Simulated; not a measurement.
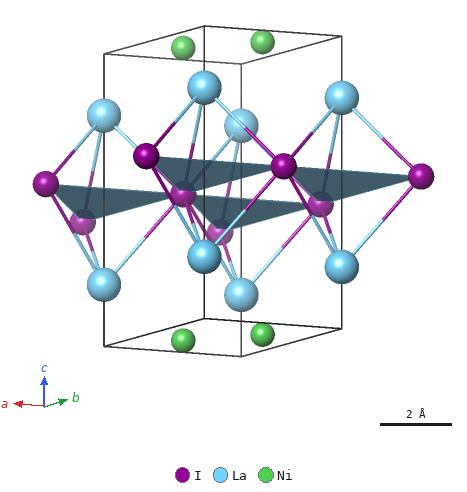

The structure (polyhedral view of the cell of the calculation, seen at an oblique angle; polyhedra are completed across the faces of the cell). An atom can appear more than once, as a periodic image.

Run report: La2Ni2I, single-point calculation

La2Ni2I (P-6m2, 5 atoms in the cell), computed with DFT, PBEsol, plane waves, PAW, no spin polarisation.

The structure derives from a Materials Project entry.

**What the program printed**
```
Warning: output.forces, output.stress, relax.cell or npt_langevin: where a Kohn–Sham band that disperses or a degenerate level is filled in part under the method tetrahedron, the forces or the stress that this run publishes need not agree with its energy (scf.occupations.method in the input reference, under Limitations); prefer a smearing scheme for the forces or the stress
Warning: crystal.symmetry: narrowed to the stabiliser of the k-point mesh — unitary ops 12 → 4; excluded 8 operations that carry a point of the 9×9×4 mesh (shift [0.5, 0.5, 0.5]) off the mesh (the run samples exactly the mesh kpoints.mp_grid names, as under crystal.symmetry.detect: false, and its converged state has the mesh's symmetry, not the crystal's; ε∞, the Born charges and the force constants of a linear response (`dielectric:` by the response, `phonons.method: dfpt`) are averaged over those of the crystal's operations that the state keeps within a tolerance, where `mesh_tensors`, `unaveraged_element` or `gamma_mean_max_change_ev_ang2` stands beside them; a row that `dielectric.field_direction` solves alone is averaged likewise, with nothing beside; a Γ-centred mesh of equal divisions is mapped onto itself by every operation and keeps the whole group, as does a half-shifted one under kpoints.further_shifts: images)
Engine: dft, aarch64-unknown-linux-gnu
Pseudopotentials: kind: paw
Pseudopotential: I, paw, valence charge 17, recommended cutoff 420 eV (normal), I.paw
Pseudopotential: La, paw, valence charge 11, recommended cutoff 420 eV (normal), La.paw
Pseudopotential: Ni, paw, valence charge 18, recommended cutoff 420 eV (normal), Ni.paw
Functional definition: PBEsol
  exchange = pbesol_x
  correlation = pbesol_c
Crystal: 5 atoms, lattice volume = 124.381 Å³
Basis set: ecut = 420 eV, 2405 PW (Γ), exchange–correlation on 60×60×120 points (8 copies of the dense FFT grid, shifted against one another)
Bands: 45, of which v1, the nominal top of the filled ones, is band 38 counted from 1 (37 counted from 0)
Symmetry: 4 space group operations
k-points: 50 of 324 (time reversal used)
Non-local potential: I, projectors of the file, l = 0: 2, l = 1: 2, l = 2: 2, l = 3: 2
Non-local potential: La, projectors of the file, l = 0: 3, l = 1: 2, l = 2: 2, l = 3: 3
Non-local potential: Ni, projectors of the file, l = 0: 3, l = 1: 2, l = 2: 3, l = 3: 1
PAW form: soft (Blöchl's): semilocal exchange-correlation on the pseudo side does not see the compensation charge
PAW frozen core: I, regenerated for the run's functional, and the local potential with it (the file was generated under x = pbe(κ = 0.804, μ = 0.2195149727645171), c = pbe(β = 0.06672455060314922))
PAW frozen core: La, regenerated for the run's functional, and the local potential with it (the file was generated under x = pbe(κ = 0.804, μ = 0.2195149727645171), c = pbe(β = 0.06672455060314922))
PAW frozen core: Ni, regenerated for the run's functional, and the local potential with it (the file was generated under x = pbe(κ = 0.804, μ = 0.2195149727645171), c = pbe(β = 0.06672455060314922))
PAW one-centre angular grid: I, 590 points (default); XC on 64 Gauss nodes
PAW one-centre angular grid: La, 590 points (default); XC on 64 Gauss nodes
PAW one-centre angular grid: Ni, 590 points (default); XC on 64 Gauss nodes
Initial density: superposition of atomic densities (chi_scale 0.1, normalization cell, long waves kept (reshape's long-wave potential 0.46 eV rms))
Initial wavefunctions: pseudopotential atomic-orbital guess
Functional: x = pbesol(κ = 0.804, μ = 0.12345679012345678), c = pbesol(β = 0.046)
SCF iter   1: F=—  HF=-31405.496722 eV  |F-HF|=—  |Δ(HF+E_count)|=         —  Δρ=2.15e-1  dr2=4.07e2  ethr=3.10e-3  ⟨swp⟩=10.1  Hψ=10866  notcnv=0  defer=2
preconditioner: auto → Kerker (q_TF=auto, 2.508 Å⁻¹)  [metal: no gap  n_scr=36 (ndim 8)  ℏωp=22.3 eV  f_vac=0.000]
SCF iter   2: F=—  HF=-31382.335271 eV  |F-HF|=—  |Δ(HF+E_count)|=    2.32e1  Δρ=3.18e-1  dr2=1.06e2  ethr=3.10e-3  ⟨swp⟩=9.7  Hψ=12718  notcnv=0  defer=96
SCF iter   3: F=—  HF=-31376.858284 eV  |F-HF|=—  |Δ(HF+E_count)|=    5.48e0  Δρ=1.19e-1  dr2=1.06e2  ethr=3.10e-3  ⟨swp⟩=6.0  Hψ=6398  notcnv=0  defer=133
SCF iter   4: F=—  HF=-31369.708186 eV  |F-HF|=—  |Δ(HF+E_count)|=    7.15e0  Δρ=3.24e-2  dr2=6.81e0  ethr=3.10e-3  ⟨swp⟩=6.3  Hψ=6760  notcnv=0  defer=147
SCF iter   5: F=—  HF=-31368.892602 eV  |F-HF|=—  |Δ(HF+E_count)|=   8.16e-1  Δρ=1.95e-2  dr2=2.49e0  ethr=3.10e-3  ⟨swp⟩=4.8  Hψ=4267  notcnv=0  defer=138
SCF iter   6: F=—  HF=-31368.753950 eV  |F-HF|=—  |Δ(HF+E_count)|=   1.39e-1  Δρ=7.15e-2  dr2=5.41e0  ethr=3.10e-3  ⟨swp⟩=6.7  Hψ=4100  notcnv=0  defer=148  recentre
SCF iter   7: F=—  HF=-31368.584786 eV  |F-HF|=—  |Δ(HF+E_count)|=   1.69e-1  Δρ=4.29e-2  dr2=2.06e0  ethr=3.10e-3  ⟨swp⟩=4.8  Hψ=3865  notcnv=0  defer=137
SCF iter   8: F=—  HF=-31368.482952 eV  |F-HF|=—  |Δ(HF+E_count)|=   1.02e-1  Δρ=3.87e-2  dr2=1.56e0  ethr=2.75e-3  ⟨swp⟩=5.5  Hψ=3758  notcnv=0  defer=134
SCF iter   9: F=—  HF=-31368.376653 eV  |F-HF|=—  |Δ(HF+E_count)|=   1.06e-1  Δρ=3.94e-3  dr2=3.38e-2  ethr=2.08e-3  ⟨swp⟩=3.4  Hψ=3400  notcnv=0  defer=122
SCF iter  10: F=—  HF=-31368.378331 eV  |F-HF|=—  |Δ(HF+E_count)|=   1.68e-3  Δρ=7.79e-3  dr2=8.35e-2  ethr=4.51e-5  ⟨swp⟩=5.9  Hψ=4627  notcnv=0  defer=136
SCF iter  11: F=—  HF=-31368.376209 eV  |F-HF|=—  |Δ(HF+E_count)|=   2.12e-3  Δρ=7.77e-3  dr2=7.06e-2  ethr=4.51e-5  ⟨swp⟩=4.4  Hψ=2821  notcnv=0  defer=130
SCF iter  12: F=—  HF=-31368.372193 eV  |F-HF|=—  |Δ(HF+E_count)|=   4.02e-3  Δρ=1.22e-3  dr2=2.08e-3  ethr=4.51e-5  ⟨swp⟩=5.3  Hψ=3591  notcnv=0  defer=132
SCF iter  13: F=—  HF=-31368.372075 eV  |F-HF|=—  |Δ(HF+E_count)|=   1.19e-4  Δρ=2.34e-4  dr2=7.14e-5  ethr=2.77e-6  ⟨swp⟩=4.9  Hψ=3968  notcnv=0  defer=136
SCF iter  14: F=—  HF=-31368.372064 eV  |F-HF|=—  |Δ(HF+E_count)|=   1.03e-5  Δρ=3.27e-4  dr2=1.04e-4  ethr=9.52e-8  ⟨swp⟩=5.3  Hψ=4738  notcnv=0  defer=146
SCF iter  15: F=—  HF=-31368.372051 eV  |F-HF|=—  |Δ(HF+E_count)|=   1.31e-5  Δρ=1.55e-4  dr2=2.74e-5  ethr=9.52e-8  ⟨swp⟩=4.5  Hψ=3354  notcnv=0  defer=137
SCF iter  16: F=—  HF=-31368.372050 eV  |F-HF|=—  |Δ(HF+E_count)|=   1.75e-6  Δρ=1.03e-4  dr2=1.27e-5  ethr=3.65e-8  ⟨swp⟩=3.2  Hψ=3049  notcnv=0  defer=134
SCF iter  17: F=-31368.372056 eV  HF=-31368.372056 eV  |F-HF|=2.95e-8  |Δ(HF+E_count)|=   6.23e-6  Δρ=7.71e-6  dr2=9.25e-8  ethr=1.33e-10  ⟨swp⟩=20.6  Hψ=19353  notcnv=0
SCF 1 converged in 17 iterations: F = -31368.372056 eV  dr2 = 9.25e-8
  greatest PAW one-centre occupation: 1.001 electrons in one spin orbital (limit 2), on the Ni atom at site 3 (counted from 0), in its partial waves of l = 1
```

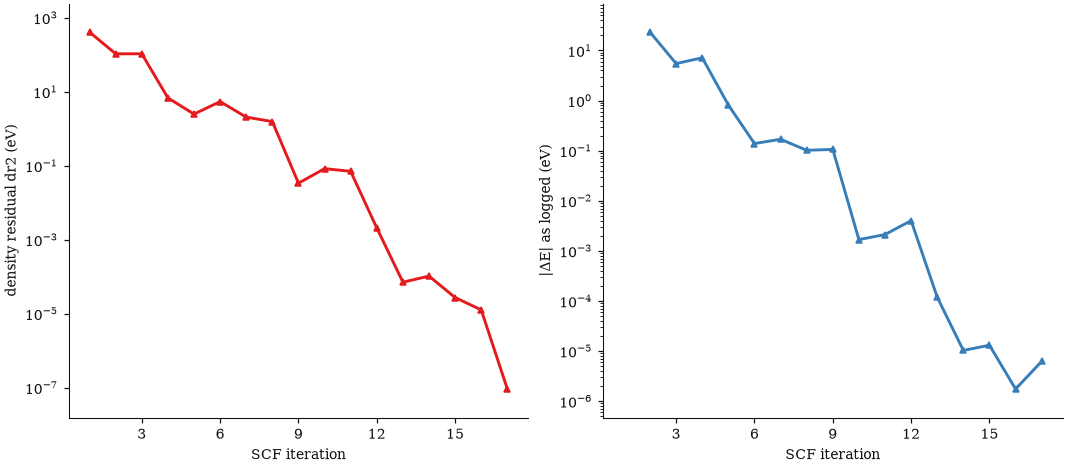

Convergence of the self-consistent field: density residual dr2 and size of the energy change against the SCF iteration. The residual falls unevenly and jumps up by a factor of two or more 2 times on the way down.

```
SCF converged after 17 iterations
Stability not checked: this state was not tested for a lower state beside it, because cold or Methfessel-Paxton smearing, or corrected tetrahedra, fill the levels in a way that the test cannot read (fill_not_monotonic; see scf.lower_state_search)
Free energy (F): -31368.372056 eV
Harris-Foulkes:  -31368.372056 eV  (|F-HF|=2.95e-8)
Internal energy: -31368.371570 eV  (E = F + TS)
E sigma→0 (E₀):  -31368.372056 eV
Entropy (-TS):   -0.000485 eV (-0.097 meV/atom)
Fermi energy:    12.624637 eV
--- Per-component energies (eV) ---
  E_band       = -1126.054897
  E_kinetic    = 1146.108431
  E_local      = -14798.173327  (includes V_loc(G=0)·N_el)
  E_nonlocal   = 1381.032466
  E_hartree    = 6694.591687
  E_xc         = -573.934706
  E_vxc        = -643.100665  (∫ρ·V_xc dr)
  E_paw        = -18587.727157  (= ΣΔE_a)
  E_vpaw       = -1601.107513  (= ΣTr[D̂ρ^β])
  E_aug_tail   = 0.000985  (compensation charges beyond the density's cutoff)
  E_ewald      = -6631.415689
  E_core_change = 1.145739  (= ΣΔE_core)
  E_smearing   = -0.000485  (= −TS)
  E_closure    = -0.000000  (closes the sum)
  Σ components = -31368.372056   (vs F -31368.372056, Δ=0.00e0)
--- Forces (eV/Å), atoms counted from 1 ---
  atom   1  I      0.00238324    -0.00137596     0.00000000
  atom   2  La     0.00164140    -0.00094766     0.06389415
  atom   3  La     0.00164140    -0.00094766    -0.06389415
  atom   4  Ni    -0.00457826     0.00264326     0.00000000
  atom   5  Ni    -0.00108329     0.00062544     0.00000000
  max |Σ_I F_I| component: 4.49e-6 eV/Å
--- Stress (GPa, compression-positive) ---
       -0.086134      -0.037754       0.000000
       -0.037754      -0.129729       0.000000
        0.000000       0.000000       0.199715
  P = ⅓ Tr σ = -0.0054 GPa (-0.054 kbar)
--- Band table (eV; the first three rows and the last of 50) ---
  k-point 0: bands = ["-90.1595", "-90.1233", "-50.7770", "-50.7744", "-50.6866", "-50.6530", "-50.6308", "-50.6262", "-34.0193", "-34.0145", "-34.0143", "-33.9863", "-33.9862", "-20.1083", "-20.0619", "-4.4499", "-3.7682", "-3.6558", "-3.5990", "-3.5848", "-3.5406", "-1.7810", "7.1500", "7.8253", "9.1481", "9.3447", "9.6188", "9.9644", "9.9706", "10.0686", "10.1370", "10.5711", "10.5801", "11.2232", "11.2816", "11.4558", "11.6804", "13.1660", "13.4037", "13.5920", "13.8875", "14.2425", "14.2740", "14.3727", "14.3907"]
  k-point 1: bands = ["-90.1595", "-90.1233", "-50.7770", "-50.7744", "-50.6866", "-50.6530", "-50.6308", "-50.6262", "-34.0193", "-34.0145", "-34.0143", "-33.9863", "-33.9862", "-20.1072", "-20.0630", "-4.3175", "-3.9630", "-3.6471", "-3.5961", "-3.5894", "-3.5434", "-1.7067", "6.7910", "8.3529", "9.1134", "9.3588", "9.7752", "9.9845", "9.9962", "10.0914", "10.0963", "10.5606", "10.5813", "10.7853", "11.2498", "11.4704", "11.5555", "13.3059", "13.4866", "13.5989", "13.9002", "14.1303", "14.2612", "14.3329", "14.4297"]
  k-point 2: bands = ["-90.1572", "-90.1256", "-50.7802", "-50.7663", "-50.6847", "-50.6549", "-50.6389", "-50.6233", "-34.0192", "-34.0146", "-34.0143", "-33.9863", "-33.9859", "-20.0938", "-20.0486", "-4.3755", "-3.8533", "-3.7557", "-3.7144", "-3.6385", "-3.5815", "-1.6947", "7.3842", "7.7628", "8.5675", "9.1690", "9.8338", "9.9247", "10.0174", "10.0415", "10.0587", "10.6811", "10.8665", "11.0685", "11.1656", "11.4909", "12.0683", "12.9271", "13.3228", "13.5038", "13.6772", "14.2111", "14.3453", "14.3822", "14.4577"]
  k-point 49: bands = ["-90.1484", "-90.1345", "-50.7879", "-50.7384", "-50.6779", "-50.6655", "-50.6616", "-50.6173", "-34.0188", "-34.0146", "-34.0146", "-33.9862", "-33.9851", "-20.0558", "-20.0157", "-4.2420", "-4.1696", "-4.1256", "-3.7204", "-3.7034", "-3.6786", "-1.4957", "6.7960", "7.5517", "8.7742", "8.8581", "9.2793", "9.9653", "10.1420", "10.2021", "10.3618", "10.7834", "10.9097", "11.0234", "11.6246", "11.7784", "12.0705", "12.3588", "12.8307", "13.5443", "13.9757", "14.2478", "14.3284", "14.5080", "14.5161"]
```

This output came from the following input.

**The input**
```yaml
crystal:
  lattice:
    - [4.0631590054, 2.8e-09, 0.0]
    - [-2.0315795051, 3.5187989169, 0.0]
    - [0.0, 0.0, 8.6995399837]
  atoms:
    - { symbol: I, position: [0.6666666667, 0.3333333333, 0.5] }
    - { symbol: La, position: [0.0, 0.0, 0.2109438677] }
    - { symbol: La, position: [0.0, 0.0, 0.7890561323] }
    - { symbol: Ni, position: [0.3333333333, 0.6666666667, 0.0] }
    - { symbol: Ni, position: [0.6666666667, 0.3333333333, 0.0] }
basis:
  ecutwfc: 420
kpoints:
  mp_grid: { grid: [9, 9, 4], shift: [0.5, 0.5, 0.5] }
hamiltonian:
  xc: pbesol
scf:
  occupations: { method: tetrahedron }
  initial_density: { chi_scale: 0.1 }
output:
  forces: true
  eigenvalues: true
  stress: true
```

Launched with:
```bash
dft run input.yaml --threads 8 --pin off --max-ram 14336MiB --backend cpu --events-out ev --progress --plain --runs-dir out
```

**Results in brief**

- outcome: converged
- space group (tolerance 0.01 Å): P-6m2 (187)
- electrons treated: 75
- free energy: −31368.3721 eV
- Fermi energy: 12.625 eV
- gap on the k-point mesh: none (metallic)
- pressure: −0.01 GPa
- largest force (length of the vector): 0.064 eV/Å
- hardware: 8 threads of Arm Neoverse V1, 24 GiB of memory available, shared host
- wall time: 9.5 s (CPU time 72 s)
- peak memory: 0.64 GiB

Settings chosen away from the usual ones: kpoints.mp_grid.shift set to [0.5, 0.5, 0.5]; scf.initial_density.chi_scale set to 0.1; scf.occupations.width removed; scf.occupations.method set to tetrahedron (from gaussian). The program warns: the k-point mesh lowers the symmetry that the run can use; forces and stress from tetrahedron occupations may miss the slope of the energy. The run has no spin polarisation, so a magnetic state may lie lower.
